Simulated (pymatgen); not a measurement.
# X-ray and neutron powder patterns of SrAlGe

SrAlGe in the hexagonal space group P6̄m2, a = 4.297 Å and c = 4.779 Å (computed by DFT). The two patterns below are simulations from the same structure, for X-rays of 1.2398 Å and neutrons of 1.1545 Å (without magnetic scattering). The axis d doesn’t depend on the wavelength, so lines of the same planes stand at the same place.

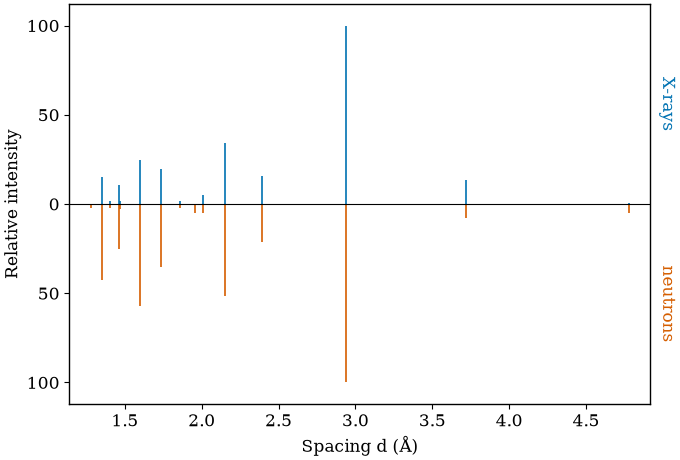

(101), at d = 2.936 Å, is the strongest line with both in the range shown. (112) goes from 25 % with X-rays to 57 % with neutrons. X-rays scatter from electrons, so Sr with 38 of them outweighs Al with 13, and the atoms' scattering falls off towards small d. Neutrons scatter from nuclei, without such a fall-off, and with scattering lengths that have nothing to do with the number of electrons: 7.0 fm for Sr, 8.2 fm for Ge and 3.4 fm for Al. The X-ray pattern was computed with B factors of 0.9 to 1.6 Å², the neutron pattern with B factors of 0.2 to 0.4 Å². Both patterns are scaled to their strongest line in the range shown; lines under about 0.5 % are missing. Whether SrAlGe takes this structure at room conditions isn't tested here.

Measured cost of the runs behind these results (pymatgen, SrAlGe), all on 1 thread of Arm Neoverse N1, shared host:

| run | wall time |
| --- | --- |
| X-ray powder pattern | 2.3 s |
| neutron powder pattern | 2.2 s |
